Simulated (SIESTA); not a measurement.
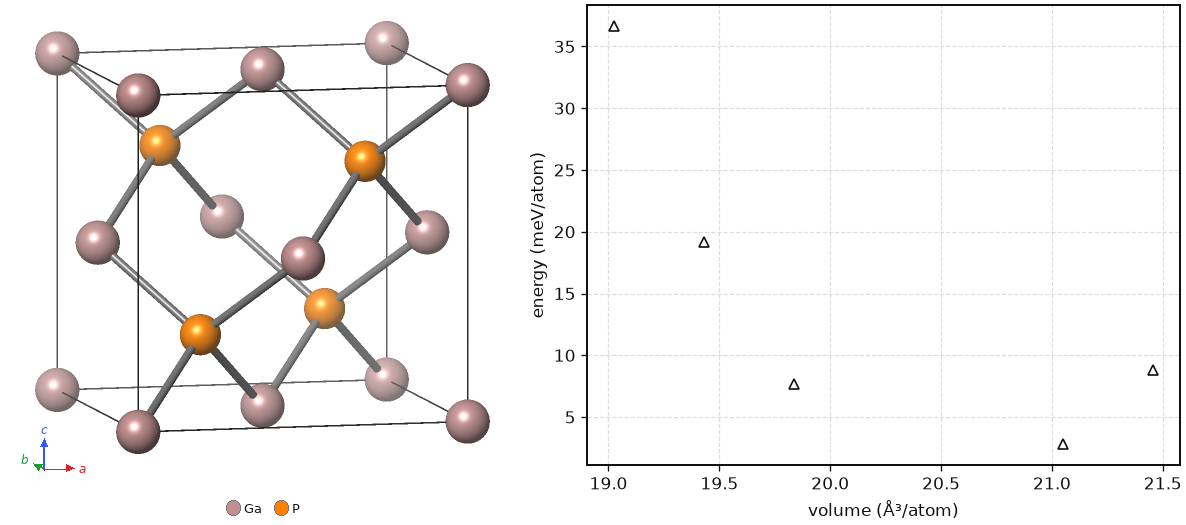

The picture above shows the energy against volume for GaP, space group F-43m (No. 216). The conventional cell is drawn beside the plot.

Starting cell:
```
CELL_PARAMETERS angstrom
0.00000 2.72525 2.72525
2.72525 0.00000 2.72525
2.72525 2.72525 0.00000
ATOMIC_POSITIONS crystal
Ga 0.00000 0.00000 0.00000
P 0.75000 0.75000 0.75000
```

Method: DFT in numerical atomic orbitals with pseudopotentials, no spin polarisation; energies at scaled volumes of the given cell, shape and fractions fixed, counted from the fit's minimum, third-order Birch-Murnaghan fit (SIESTA 5.4.2). Level: PBE.

```json
{"setting": "k mesh", "value": "8×8×8"}
{"setting": "occupations", "value": "Fermi–Dirac"}
{"setting": "smearing width", "value": "0.05 eV"}
{"setting": "potentials", "value": "PseudoDojo 0.4 standard, converted to PSML"}
{"setting": "program settings", "value": "basis TZP, mesh cutoff 800 Ry"}
```

The points at volume 20.24 Å³/atom and 20.65 Å³/atom are left out of the plot. What values does the calculation give there?

```
volume (Å³/atom)  energy (meV/atom)
           20.24               1.47
           20.65              -0.01
```

Timing: the PBE equation of state behind this (2 atoms in its input) took 3.3 min (wall time) on one thread of Intel Xeon 6975P-C (Granite Rapids). The host was shared with other jobs.
